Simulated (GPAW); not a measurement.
# MgF2 (Sellaite): G0W0 with GPAW, start to end, part 2 of 2

Wanted: ground state, empty states, screening and self-energy for MgF2 (Sellaite).

GPAW 26.7.0; LDA and many-body steps on it, plane waves. Known limits of the many-body steps: not at the basis limit.

So far. Step 3 (Bands along the symmetry lines): The gap is 6.767 eV, as in the run before at this level. Step 4 (Empty states on the mesh, 4×4×6 mesh, 429 bands): On this mesh the gap is 6.767 eV.

## (5) Screening and self-energy, 4×4×6 mesh, 194 bands, screening to 120 eV

Now the one-shot GW correction: screening in the RPA, then the self-energy of the levels asked for.

This step: G0W0 on LDA, plane waves, PAW.

run.py

```python
import json
import numpy as np
from gpaw.mpi import world
from gpaw.response.g0w0 import G0W0

gw = G0W0('full.gpw',
    filename='gw',
    kpts=[0],
    bands=(22, 26),
    ecut=120,
    nbands=194,
    integrate_gamma='WS',
    ppa=True)
gw.calculate()
res = {mode: {k: v for k, v in r.items() if k != 'sigma_eskwn'}
       for mode, r in gw.all_results.items()}

if world.rank == 0:
    with open('result.json', 'w') as f:
        json.dump(res, f, default=lambda x: x.tolist())
```

On the command line:

```sh
> mpirun -n 4 gpaw python run.py
```

Numbers of over 12 decimals in the logs are rounded to 6 here.

Log:

```text
Using integrator: PointIntegrator
FrequencyGridDescriptor(from 0.000+0.000j to 0.000+27.211j eV, 2 points)
Nonperiodic BCs:  [False False False]
Using integrator: PointIntegrator
FrequencyGridDescriptor(from 0.000+0.000j to 0.000+27.211j eV, 2 points)
Nonperiodic BCs:  [False False False]
  ___  _ _ _
 |   || | | |
 | | || | | |
 |__ ||_____|
 |___|

BZ k-points: Symmetries present (total): 8

  [... matrices ...]
96 k-points: 4 x 4 x 6 Monkhorst-Pack grid + [1/8,1/8,1/12]
28 k-points in the irreducible part of the Brillouin zone
       k-points in crystal coordinates                weights
   0:     0.00000000    0.00000000    0.00000000          1/96
   1:     0.00000000    0.00000000    0.16666667          2/96
   2:     0.00000000    0.00000000    0.33333333          2/96
   3:     0.00000000    0.00000000    0.50000000          1/96
   4:     0.25000000   -0.25000000    0.00000000          2/96
   5:     0.25000000   -0.25000000    0.16666667          4/96
   6:     0.25000000   -0.25000000    0.33333333          4/96
   7:     0.25000000   -0.25000000    0.50000000          2/96
   8:     0.25000000    0.00000000    0.00000000          4/96
   9:     0.25000000    0.00000000    0.16666667          8/96
          ...
  27:     0.50000000    0.50000000    0.50000000          1/96

Distributing spins, k-points and bands (1 x 1 x 4) over 4 processes
Number of blocks: 1

Quasi particle states:
k-points (IBZ indices): [0]
Band range: (22, 26)
  [... matrices ...]
Computational parameters:
Plane wave cut-off: 120 eV
Number of bands: 194
Coulomb cutoff: None
Broadening: 0.1 eV

fxc modes: GW
Kernel: RPA
Using Godby-Needs plasmon-pole approximation:
  Fitting energy: i*E0, E0 = 1.000 Hartree
Summing all q:

Calculating screened Coulomb potential
No Coulomb truncation
FrequencyGridDescriptor(from 0.000+0.000j to 0.000+27.211j eV, 2 points)
Removing empty qpoint cache files...

Calculating chi0 body with:
    Ground state adapter containing:
    Number of spins: 1
    Number of kpoints: 96
    Number of irreducible kpoints: 28
    Number of completely occupied states: 24
    Number of partially occupied states: 24
    Occupied states memory: 4.805419921875 M / cpu

    Linear response parametrization:
    q_c: [0.0, 0.0, 1.3877787807814457e-17]
    Number of frequency points: 2
    Planewave cutoff: 120.0
    Number of bands: 194
    Number of planewaves: 189
    Broadening (eta): 1e-06
    comm.size: 4
    kncomm.size: 4
    blockcomm.size: 1

    Memory estimate of potentially large arrays:
        chi0_wGG: 1.090118 M / cpu
Integrating chi0 body.

Symmetries of q_c:
    Direct symmetries (Uq -> q): 8
    Indirect symmetries (TUq -> q): 0
In total 8 allowed symmetries.

  [... matrices ...]
28 groups of equivalent kpoints. 70.833333% reduction.

Integral kind: response function
Integrating chi0 head and wings.

Symmetries of q_c:
    Direct symmetries (Uq -> q): 8
    Indirect symmetries (TUq -> q): 0
In total 8 allowed symmetries.

  [... matrices ...]
28 groups of equivalent kpoints. 70.833333% reduction.

Integral kind: response function wings

Calculating chi0 body with:
    Ground state adapter containing:
    Number of spins: 1
    Number of kpoints: 96
    Number of irreducible kpoints: 28
    Number of completely occupied states: 24
    Number of partially occupied states: 24
[... the further q-points ...]

Results:
f:      Occupation numbers
eps:     KS-eigenvalues [eV]
vxc:     KS vxc [eV]
exx:     Exact exchange [eV]
sigma:   Self-energies [eV]
dsigma:  Self-energy derivatives
Z:       Renormalization factors
qp:      QP-energies [eV]

k-point 0 (0): (0.000, 0.000, 0.000)                GW
band       f     eps     vxc     exx   sigma  dsigma       Z      qp
                                                                   GW
  22   1.000  -0.618 -24.461 -32.025   4.787  -0.215   0.823  -2.904
  23   1.000  -0.292 -24.506 -32.234   4.908  -0.217   0.822  -2.609
  24   0.000   6.475 -12.797  -7.596  -2.924  -0.118   0.894   8.512
  25   0.000  11.556 -11.691  -5.796  -3.265  -0.121   0.892  13.903
```

Wall time 6.5 min (4 MPI ranks of Arm Neoverse V2, shared host); peak memory 2 GiB; 26 min of CPU time.

Numbers from this step:

| Item | Value |
| --- | --- |
| G0W0 gap on the points computed | 11.12 eV |
| least direct G0W0 gap on the computed points | 11.12 eV |
| Z at the valence top | 0.8217 |
| Z at the conduction bottom | 0.8944 |
| starting gap on the mesh | 6.767 eV |
| k of the valence top | 0, 0, 0 |
| k of the conduction bottom | 0, 0, 0 |

The gap on the mesh goes from 6.77 eV to 11.12 eV, a correction of +4.35 eV.

Limits: finite bands, cutoff and mesh. v1 is the top filled band, c1 the lowest empty one. The levels before and after the correction (eV, zero at the valence-band top of each column):

```csv
,conduction bottom,valence top
Kohn-Sham,6.77,0.00
G0W0,11.12,0.00
```

```csv
,level,energy (eV)
Kohn-Sham,Γ v2,-0.326
Kohn-Sham,Γ v1,0.000
Kohn-Sham,Γ c1,6.767
Kohn-Sham,Γ c2,11.849
G0W0,Γ v2,-0.295
G0W0,Γ v1,0.000
G0W0,Γ c1,11.121
G0W0,Γ c2,16.513
```

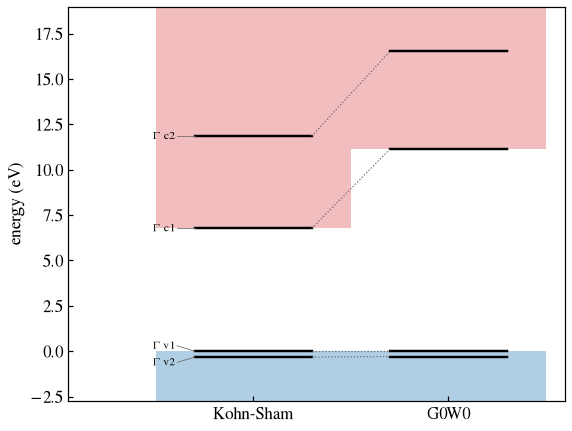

Levels before and after the correction. Shaded: valence and conduction bands.

## (6) Where the time went

Times are wall times on 4 MPI ranks of Arm Neoverse V2, shared host, good to a factor of about two.

```csv
step,time,share,memory (GiB)
ground state,23 s,4 %,0.77
bands along the symmetry lines,29 s,6 %,0.85
empty states on the mesh,83 s,16 %,2.5
screening and self-energy,6.5 min,74 %,2.0
```

## (7) Results

| Quantity | Value |
| --- | --- |
| LDA gap | 6.77 eV, direct |
| G0W0 gap on the mesh | 11.12 eV |
| GW settings | 4×4×6 mesh, 194 bands, screening to 120 eV, Godby-Needs plasmon pole |
| known limits | not at the basis limit |

G0W0 moves the gap on the mesh from 6.77 eV to 11.12 eV (+4.35 eV), with Z of 0.82 and 0.89 at the edges. Only 1 of the mesh's irreducible points was corrected, so a valley elsewhere could overtake. The dearest step here is «screening and self-energy». Bands and cutoff are finite, so the gap is not at the basis limit. The miss can reach some tenths of an eV and take either sign; the mesh is an error of its own. These stock PAW sets were not made for GW. In the G0W0 run levels were corrected at 1 k point alone, so a gap called «on the mesh» is the least over those, and an edge elsewhere would be missed.

[Paths, hosts, dates, memory and timing lines, banners, echoed tables and standing remarks are left out of the program output.]

[Logs are printed without paths, hosts, clocks, repeated set-up lines and the standing remarks that a program may print on its own settings, such as how far it seeks lower states.]

[Runs of the session that timed out or met a known fault of the program may be left out.]

[Hosts, paths, dates, database ids (printed as entryN), source tags and the programs' standing remarks are cut or masked in the printed files.]
